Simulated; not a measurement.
# KF: infrared lines

Carobbiite (KF, space group Fm3̄m, No. 225), with a = 5.162 Å. Zone-centre modes computed with LDA from force constants that density-functional perturbation theory gave on 4 × 4 × 4 wavevectors (a plane-wave cutoff of 420 eV and 8 × 8 × 8 k-points), at the computed lattice constants. Each line is drawn with a width of 10 cm⁻¹, chosen for the plot; the lines are those of transverse modes, and the longitudinal ones of polar modes lie higher.

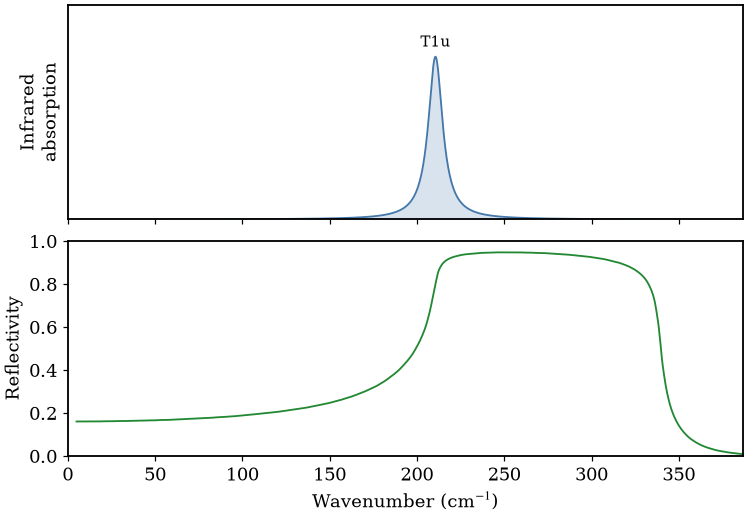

With two atoms in the primitive cell there are 3 optical modes. The two transverse ones lie at 210.6 cm⁻¹; the longitudinal one is lifted by its electric field. The vibrations raise the dielectric constant from 2.10 (electrons alone) to 5.43. By the Lyddane–Sachs–Teller relation the longitudinal partner of the single infrared mode then lies at 339 cm⁻¹. More than 80 % of the light is reflected from about 210 to 330 cm⁻¹: the reststrahlen band. The reflectivity treats each mode as an oscillator whose damping is assumed to be 2 % of its frequency.

Cost of the run (DFPT phonons, LDA, KF, 2 atoms, k-mesh 8×8×8, cutoff 420 eV, q-mesh 4×4×4): 46 s of wall time on 4 threads of Arm Neoverse V1, shared host.
